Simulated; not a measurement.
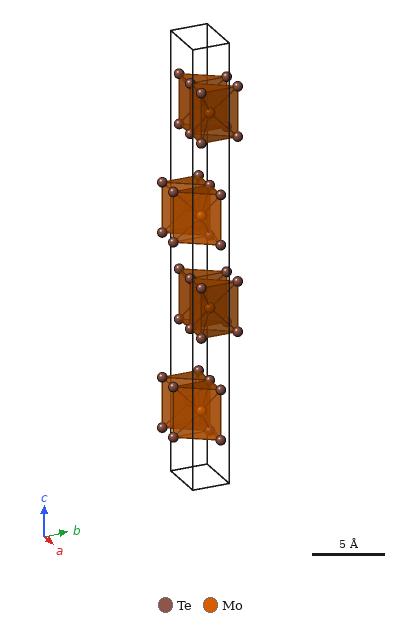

**Figure 1.** The structure (polyhedral view of the 2 × 1 repeat of the cell, with the vacuum cut short, seen slightly off an axis; polyhedra are completed across the faces of the cell). An atom can appear more than once, as a periodic image.

## Single-point calculation of MoTe2

The run: single-point calculation of MoTe2 (slab, 12 atoms in the cell). Method and program: DFT, PBEsol, plane waves, PAW, no spin polarisation.

The structure derives from an entry of the Crystallography Open Database.

### Input
```yaml
crystal:
  lattice:
    - [3.4939942408, 0.0, 0.0]
    - [-1.7469971204, 3.0258877732, 0.0]
    - [0.0, 0.0, 39.6234214158]
  atoms:
    - { symbol: Te, position: [0.3333333333, 0.6666666667, 0.1892819886] }
    - { symbol: Mo, position: [0.6666666667, 0.3333333333, 0.2348435894] }
    - { symbol: Te, position: [0.3333333333, 0.6666666667, 0.2804051903] }
    - { symbol: Te, position: [0.6666666667, 0.3333333333, 0.366052929] }
    - { symbol: Mo, position: [0.3333333333, 0.6666666667, 0.4116145298] }
    - { symbol: Te, position: [0.6666666667, 0.3333333333, 0.4571761307] }
    - { symbol: Te, position: [0.3333333333, 0.6666666667, 0.5428238693] }
    - { symbol: Mo, position: [0.6666666667, 0.3333333333, 0.5883854702] }
    - { symbol: Te, position: [0.3333333333, 0.6666666667, 0.633947071] }
    - { symbol: Te, position: [0.6666666667, 0.3333333333, 0.7195948097] }
    - { symbol: Mo, position: [0.3333333333, 0.6666666667, 0.7651564106] }
    - { symbol: Te, position: [0.6666666667, 0.3333333333, 0.8107180114] }
basis:
  ecutwfc: 420
kpoints:
  mp_grid: { grid: [9, 9, 1] }
hamiltonian:
  xc: pbesol
scf:
  occupations: { method: gaussian, width: 0.05 }
  mixing: { algorithm: anderson, beta: 0.7 }
output:
  forces: true
  eigenvalues: true
  stress: true
efield:
  axis: 3
  dipole_correction: true
  ramp_width: 0.04
```

Run as:
```bash
dft run input.yaml --threads 2 --pin off --max-ram 5120MiB --backend cpu --events-out ev --progress --plain --runs-dir out
```

### The program's output
```
Engine: dft, aarch64-unknown-linux-gnu
Pseudopotentials: kind: paw
Pseudopotential: Te, paw, valence charge 16, recommended cutoff 420 eV (normal), Te.paw
Pseudopotential: Mo, paw, valence charge 14, recommended cutoff 420 eV (normal), Mo.paw
Functional definition: PBEsol
  exchange = pbesol_x
  correlation = pbesol_c
Crystal: 12 atoms, lattice volume = 418.916 Å³
Basis set: ecut = 420 eV, 8143 PW (Γ), exchange–correlation on 48×48×540 points (8 copies of the dense FFT grid, shifted against one another)
Bands: 111, of which v1, the nominal top of the filled ones, is band 92 counted from 1 (91 counted from 0)
Symmetry: 6 space group operations
k-points: 12 of 81 (time reversal used)
Non-local potential: Te, projectors of the file, l = 0: 2, l = 1: 2, l = 2: 2, l = 3: 2
Non-local potential: Mo, projectors of the file, l = 0: 3, l = 1: 2, l = 2: 2, l = 3: 1
PAW form: soft (Blöchl's): semilocal exchange-correlation on the pseudo side does not see the compensation charge
PAW frozen core: Te, regenerated for the run's functional, and the local potential with it (the file was generated under x = pbe(κ = 0.804, μ = 0.2195149727645171), c = pbe(β = 0.06672455060314922))
PAW frozen core: Mo, regenerated for the run's functional, and the local potential with it (the file was generated under x = pbe(κ = 0.804, μ = 0.2195149727645171), c = pbe(β = 0.06672455060314922))
PAW one-centre angular grid: Te, 590 points (default); XC on 64 Gauss nodes
PAW one-centre angular grid: Mo, 590 points (default); XC on 64 Gauss nodes
Initial density: superposition of atomic densities (neutral atoms: chi_scale 0, normalization atom), corrected by the library's trained network
Initial wavefunctions: pseudopotential atomic-orbital guess
Functional: x = pbesol(κ = 0.804, μ = 0.12345679012345678), c = pbesol(β = 0.046)
SCF iter   1: F=—  HF=-74805.358625 eV  |F-HF|=—  |Δ(HF+E_count)|=         —  Δρ=4.73e-3  dr2=1.44e-1  ethr=1.77e-3  p=0.000 e·Å  D=2.20e-13 V/Å  ΔV_dip=-0.00 eV  dr2_dipole=1.54e-9  V_vac-E_F(+/−)=4.34/4.34 eV  ⟨swp⟩=8.0  Hψ=5294  notcnv=0  defer=8
efield: sawtooth ramp at fractional position 0.9800 (placed from the atoms, in the widest stretch of the axis that holds none; the zero of the levels goes with the place), width 0.0400; the density the first Hamiltonian is built on has a dipole p = 0.000 e·Å; the dipole correction subtracts the counter field D = 2.20e-13 V/Å, which shifts the + side's vacuum level by -0.00 eV against the − side's; the planar-averaged density in the ramp window peaks in size at 8.3e-5 e/Å³
preconditioner: auto → Resta (q_TF=auto, 2.379 Å⁻¹)  ε∞=5.4  [insulator: Δε(μ)=0.864 eV  Ē_g=7.317 eV  σ=0.050 eV  W_gap=1.00  n_scr=120 (ndim 8)  ℏωp=15.4 eV  f_vac=0.299  D(μ)=0.00/eV (n_scr^D=0)  ε∞_Penn≈5.4  vacuum switching on, ρ_ref=3.9e-3 e/Å³]
SCF iter   2: F=—  HF=-74805.365512 eV  |F-HF|=—  |Δ(HF+E_count)|=   6.89e-3  Δρ=2.89e-3  dr2=1.75e-1  ethr=7.81e-5  p=0.000 e·Å  D=6.33e-6 V/Å  ΔV_dip=-0.00 eV  dr2_dipole=2.51e-8  V_vac-E_F(+/−)=4.69/4.69 eV  ⟨swp⟩=2.2  Hψ=2175  notcnv=0  defer=140  κ⁻¹=1.0e0(r=1)
SCF iter   3: F=—  HF=-74805.352519 eV  |F-HF|=—  |Δ(HF+E_count)|=   1.30e-2  Δρ=1.16e-3  dr2=3.77e-3  ethr=7.81e-5  p=-0.000 e·Å  D=-2.61e-6 V/Å  ΔV_dip=0.00 eV  dr2_dipole=8.24e-10  V_vac-E_F(+/−)=4.44/4.44 eV  ⟨swp⟩=2.2  Hψ=1562  notcnv=0  defer=140  κ⁻¹=7.0e-2(r=2)
SCF iter   4: F=—  HF=-74805.353970 eV  |F-HF|=—  |Δ(HF+E_count)|=   1.45e-3  Δρ=5.28e-4  dr2=2.93e-3  ethr=2.05e-6  p=-0.000 e·Å  D=-2.03e-7 V/Å  ΔV_dip=0.00 eV  dr2_dipole=1.28e-10  V_vac-E_F(+/−)=4.42/4.42 eV  ⟨swp⟩=2.6  Hψ=1704  notcnv=0  defer=140  κ⁻¹=1.9e-2(r=3)
SCF iter   5: F=—  HF=-74805.353931 eV  |F-HF|=—  |Δ(HF+E_count)|=   3.92e-5  Δρ=1.06e-4  dr2=1.30e-4  ethr=1.59e-6  p=-0.000 e·Å  D=-5.58e-7 V/Å  ΔV_dip=0.00 eV  dr2_dipole=1.67e-11  V_vac-E_F(+/−)=4.40/4.40 eV  ⟨swp⟩=2.0  Hψ=1486  notcnv=0  defer=140  κ⁻¹=8.2e-4(r=4)
SCF iter   6: F=—  HF=-74805.353971 eV  |F-HF|=—  |Δ(HF+E_count)|=   4.02e-5  Δρ=7.44e-5  dr2=6.18e-5  ethr=7.06e-8  p=-0.000 e·Å  D=-2.64e-7 V/Å  ΔV_dip=0.00 eV  dr2_dipole=1.06e-11  V_vac-E_F(+/−)=4.39/4.39 eV  ⟨swp⟩=2.2  Hψ=1613  notcnv=0  defer=140  κ⁻¹=2.8e-4(r=5)
SCF iter   7: F=—  HF=-74805.354087 eV  |F-HF|=—  |Δ(HF+E_count)|=   1.16e-4  Δρ=3.84e-5  dr2=1.57e-5  ethr=3.36e-8  p=-0.000 e·Å  D=-4.24e-8 V/Å  ΔV_dip=0.00 eV  dr2_dipole=4.05e-13  V_vac-E_F(+/−)=4.39/4.39 eV  ⟨swp⟩=2.0  Hψ=1528  notcnv=0  defer=140  κ⁻¹=6.9e-5(r=6)
SCF iter   8: F=—  HF=-74805.354091 eV  |F-HF|=—  |Δ(HF+E_count)|=   4.21e-6  Δρ=1.29e-5  dr2=2.34e-6  ethr=8.51e-9  p=0.000 e·Å  D=1.27e-7 V/Å  ΔV_dip=-0.00 eV  dr2_dipole=5.43e-13  V_vac-E_F(+/−)=4.38/4.38 eV  ⟨swp⟩=2.0  Hψ=1545  notcnv=0  defer=140  κ⁻¹=1.1e-5(r=7)
SCF iter   9: F=—  HF=-74805.354091 eV  |F-HF|=—  |Δ(HF+E_count)|=   6.31e-7  Δρ=8.39e-6  dr2=1.03e-6  ethr=1.27e-9  p=0.000 e·Å  D=1.18e-7 V/Å  ΔV_dip=-0.00 eV  dr2_dipole=1.35e-13  V_vac-E_F(+/−)=4.38/4.38 eV  ⟨swp⟩=2.0  Hψ=1565  notcnv=0  defer=140  κ⁻¹=7.2e-6(r=7)
SCF iter  10: F=-74805.354092 eV  HF=-74805.354092 eV  |F-HF|=9.27e-8  |Δ(HF+E_count)|=   2.80e-7  Δρ=3.28e-6  dr2=8.29e-8  ethr=5.43e-11  p=0.000 e·Å  D=2.02e-7 V/Å  ΔV_dip=-0.00 eV  dr2_dipole=8.03e-12  V_vac-E_F(+/−)=4.38/4.38 eV  ⟨swp⟩=11.6  Hψ=6677  notcnv=0
SCF 1 converged in 10 iterations: F = -74805.354092 eV  dr2 = 8.29e-8
  greatest PAW one-centre occupation: 0.999 electrons in one spin orbital (limit 2), on the Mo atom at site 7 (counted from 0), in its partial waves of l = 0
```

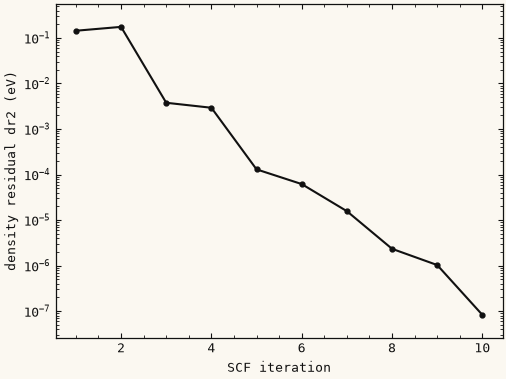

**Figure 2.** Convergence of the self-consistent field: density residual dr2 against the SCF iteration. The residual falls almost steadily, with no more than small rises.

```
SCF converged after 10 iterations
Stability not checked: this state was not tested for a lower state beside it, because the mixer in use, unlike msr1, does not test its closes by its own steps (another_mixer; see scf.mixing.algorithm and scf.lower_state_search)
Free energy (F): -74805.354092 eV
Harris-Foulkes:  -74805.354092 eV  (|F-HF|=9.27e-8)
Internal energy: -74805.354092 eV  (E = F + TS)
E sigma→0 (E₀):  -74805.354092 eV
Fermi energy:    7.842940 eV
Dipole field:    D = -0.000002 V/Å  (p = -0.000006 e·Å, saw-weighted, corrected)
Work function:   Φ+ = 4.3786 eV   Φ− = 4.3785 eV
Levels:          The Fermi level and band energies are counted from a zero that moves with the ramp; work functions are not
--- Per-component energies (eV) ---
  E_band       = -3202.808421
  E_kinetic    = 3223.540428
  E_local      = -189036.623736  (includes V_loc(G=0)·N_el)
  E_nonlocal   = -1878.357413
  E_hartree    = 94935.578982
  E_xc         = -1721.595965
  E_vxc        = -1753.971780  (∫ρ·V_xc dr)
  E_paw        = -49257.392681  (= ΣΔE_a)
  E_vpaw       = -3628.457055  (= ΣTr[D̂ρ^β])
  E_aug_tail   = -0.001258  (compensation charges beyond the density's cutoff)
  E_efield     = 0.000000  (sawtooth field / dipole correction)
  E_vefield    = 0.000000  (∫n·V_field dr)
  E_ewald      = 68925.661833
  E_core_change = 3.835719  (= ΣΔE_core)
  E_smearing   = -0.000000  (= −TS)
  E_closure    = -0.000000  (closes the sum)
  Σ components = -74805.354092   (vs F -74805.354092, Δ=0.00e0)
--- Forces (eV/Å), atoms counted from 1 ---
  atom   1  Te     0.00000000     0.00000000     0.04819432
  atom   2  Mo     0.00000000     0.00000000    -0.05360455
  atom   3  Te     0.00000000     0.00000000     0.00852280
  atom   4  Te     0.00000000    -0.00000000    -0.00253849
  atom   5  Mo     0.00000000     0.00000000    -0.00104329
  atom   6  Te     0.00000000    -0.00000000     0.00103449
  atom   7  Te    -0.00000000     0.00000000    -0.00103490
  atom   8  Mo     0.00000000    -0.00000000     0.00104611
  atom   9  Te     0.00000000     0.00000000     0.00253636
  atom  10  Te     0.00000000    -0.00000000    -0.00852382
  atom  11  Mo     0.00000000     0.00000000     0.05360415
  atom  12  Te     0.00000000    -0.00000000    -0.04819317
  max |Σ_I F_I| component: 8.92e-9 eV/Å
--- Stress (GPa, compression-positive) ---
       -0.047237       0.000000       0.000000
        0.000000      -0.047237      -0.000000
        0.000000      -0.000000      -0.068056
  P = ⅓ Tr σ = -0.0542 GPa (-0.542 kbar)
--- Band table (eV; the first three rows and the last of 12) ---
  k-point 0: bands = ["-53.2437", "-53.2437", "-53.2428", "-53.2428", "-29.1697", "-29.1697", "-29.1695", "-29.1695", "-29.1598", "-29.1598", "-29.1598", "-29.1598", "-29.1574", "-29.1574", "-29.1573", "-29.1573", "-29.1430", "-29.1430", "-29.1429", "-29.1429", "-29.1035", "-29.1035", "-29.1027", "-29.1027", "-29.0932", "-29.0932", "-29.0931", "-29.0931", "-29.0921", "-29.0921", "-29.0915", "-29.0915", "-29.0831", "-29.0824", "-29.0742", "-29.0736", "-29.0727", "-29.0726", "-29.0717", "-29.0717", "-29.0717", "-29.0717", "-29.0501", "-29.0500", "-27.4497", "-27.4497", "-27.4495", "-27.4495", "-27.2758", "-27.2758", "-27.2758", "-27.2758", "-27.2735", "-27.2735", "-27.2735", "-27.2735", "-5.6484", "-5.5742", "-5.4736", "-5.3875", "-4.7493", "-4.6043", "-4.4563", "-4.3525", "1.5965", "1.8785", "2.2716", "2.6404", "4.5031", "5.0576", "5.6531", "5.6531", "5.6591", "5.6591", "5.6660", "5.6660", "5.6672", "5.6672", "5.7011", "6.3235", "6.4486", "6.4486", "6.4594", "6.4594", "6.4703", "6.4703", "6.4760", "6.4760", "6.5010", "7.1993", "7.3360", "7.4035", "10.4664", "10.4664", "10.4944", "10.4944", "10.5373", "10.5373", "10.5771", "10.5771", "10.7308", "10.7308", "10.8069", "10.8069", "10.8768", "10.8768", "10.9228", "10.9228", "11.6736", "11.7992", "12.8533"]
  k-point 1: bands = ["-53.2425", "-53.2424", "-53.2416", "-53.2416", "-29.1684", "-29.1683", "-29.1667", "-29.1666", "-29.1596", "-29.1595", "-29.1591", "-29.1591", "-29.1569", "-29.1569", "-29.1547", "-29.1546", "-29.1445", "-29.1445", "-29.1402", "-29.1402", "-29.1045", "-29.1041", "-29.1037", "-29.1035", "-29.0962", "-29.0955", "-29.0943", "-29.0943", "-29.0940", "-29.0939", "-29.0925", "-29.0918", "-29.0818", "-29.0812", "-29.0749", "-29.0749", "-29.0727", "-29.0722", "-29.0722", "-29.0721", "-29.0713", "-29.0711", "-29.0487", "-29.0487", "-27.4406", "-27.4406", "-27.4404", "-27.4404", "-27.2939", "-27.2939", "-27.2916", "-27.2915", "-27.2792", "-27.2792", "-27.2768", "-27.2768", "-5.4698", "-5.3966", "-5.2968", "-5.2109", "-4.6178", "-4.4766", "-4.3340", "-4.2345", "1.7915", "2.0669", "2.4547", "2.8256", "4.4066", "4.8976", "5.2564", "5.2690", "5.2834", "5.2903", "5.4199", "5.7347", "5.7957", "5.8048", "5.8143", "5.8180", "6.2173", "6.2316", "6.2461", "6.2544", "6.3826", "6.3908", "6.4037", "6.6313", "6.6341", "7.2567", "7.2786", "7.3117", "9.8920", "9.8953", "9.9102", "9.9297", "9.9435", "9.9847", "10.0235", "10.0388", "10.3069", "10.3636", "10.4440", "10.5522", "10.6029", "10.6868", "10.7396", "10.7683", "11.9074", "12.0410", "13.1049"]
  k-point 2: bands = ["-53.2394", "-53.2394", "-53.2385", "-53.2385", "-29.1661", "-29.1660", "-29.1651", "-29.1649", "-29.1594", "-29.1593", "-29.1593", "-29.1591", "-29.1494", "-29.1494", "-29.1479", "-29.1478", "-29.1474", "-29.1474", "-29.1333", "-29.1333", "-29.1070", "-29.1062", "-29.1057", "-29.1054", "-29.1042", "-29.1034", "-29.0984", "-29.0984", "-29.0960", "-29.0959", "-29.0933", "-29.0924", "-29.0808", "-29.0808", "-29.0788", "-29.0785", "-29.0733", "-29.0733", "-29.0688", "-29.0685", "-29.0680", "-29.0678", "-29.0452", "-29.0452", "-27.4178", "-27.4178", "-27.4177", "-27.4177", "-27.3393", "-27.3393", "-27.3370", "-27.3370", "-27.2876", "-27.2876", "-27.2852", "-27.2852", "-4.9617", "-4.8925", "-4.7969", "-4.7126", "-4.2443", "-4.1158", "-3.9899", "-3.9038", "2.2966", "2.5414", "2.8949", "3.2531", "4.0698", "4.2357", "4.2659", "4.3466", "4.3670", "4.5041", "4.6975", "4.7807", "5.7185", "5.7380", "5.7602", "5.7749", "5.9688", "6.0655", "6.1774", "6.1971", "6.2159", "6.2263", "6.2390", "6.4554", "6.4725", "6.6869", "6.7132", "6.7656", "8.8260", "8.9283", "9.0709", "9.2123", "9.4420", "9.5864", "9.5879", "9.6662", "9.7680", "9.7928", "9.8521", "9.9868", "10.7291", "10.8496", "10.9741", "11.0604", "12.4688", "12.5833", "13.5834"]
  k-point 11: bands = ["-53.2321", "-53.2321", "-53.2312", "-53.2312", "-29.1761", "-29.1760", "-29.1646", "-29.1646", "-29.1515", "-29.1511", "-29.1443", "-29.1443", "-29.1438", "-29.1437", "-29.1419", "-29.1419", "-29.1314", "-29.1314", "-29.1287", "-29.1287", "-29.1240", "-29.1232", "-29.1115", "-29.1115", "-29.1110", "-29.1110", "-29.1003", "-29.1003", "-29.0990", "-29.0981", "-29.0981", "-29.0979", "-29.0805", "-29.0805", "-29.0788", "-29.0788", "-29.0749", "-29.0749", "-29.0637", "-29.0637", "-29.0597", "-29.0597", "-29.0377", "-29.0377", "-27.4006", "-27.4006", "-27.3983", "-27.3983", "-27.3642", "-27.3641", "-27.3640", "-27.3640", "-27.3548", "-27.3547", "-27.3523", "-27.3523", "-3.0630", "-3.0630", "-3.0465", "-3.0465", "-2.8795", "-2.8795", "-2.8603", "-2.8603", "2.5221", "2.5793", "2.6554", "2.7189", "2.7306", "2.7306", "2.7712", "2.7713", "3.2224", "3.3198", "3.4164", "3.4817", "3.8842", "3.8842", "4.0757", "4.0757", "4.4074", "4.4074", "4.6047", "4.6047", "5.4882", "5.4882", "5.5681", "5.5681", "7.1668", "7.2264", "7.3064", "7.3733", "8.4891", "8.4891", "8.4944", "8.4944", "8.6829", "8.9359", "9.2470", "9.5065", "9.8534", "9.8534", "9.9182", "9.9182", "11.2340", "11.2340", "11.4301", "11.4301", "11.8382", "12.2243", "12.6377"]
```

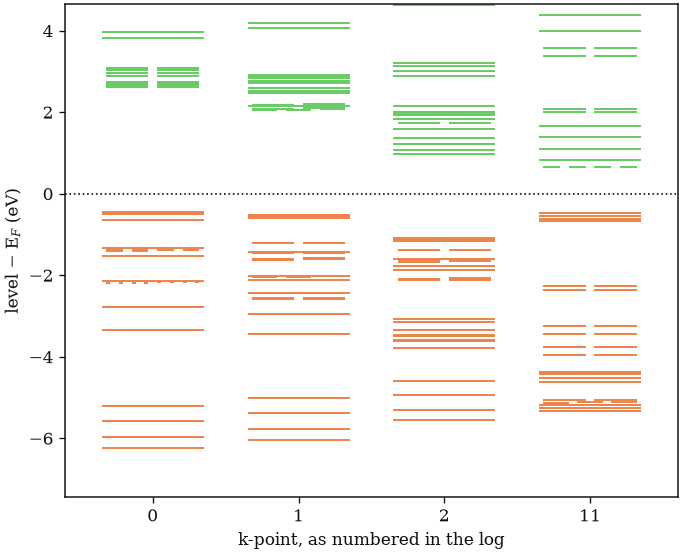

**Figure 3.** Kohn–Sham levels near the Fermi level (dotted) at the few k-points that the log prints; levels within 0.02 eV of each other stand side by side. Among these points the highest filled and lowest empty levels are 1.09 eV apart; the gap on the full mesh, 0.88 eV, has an edge at a point that isn't printed.

### Results in brief

- outcome: converged
- electrons treated: 184
- free energy: −74805.3541 eV
- Fermi energy: 7.843 eV
- gap on the k-point mesh: 0.88 eV
- largest force (length of the vector): 0.054 eV/Å
- hardware: 2 threads of Arm Neoverse V2, 24 GiB of memory available, shared host
- wall time: 52 s (CPU time 1.7 min)
- peak memory: 1 GiB

Settings chosen away from the usual ones: scf.mixing.algorithm set to anderson; scf.mixing.beta set to 0.7.
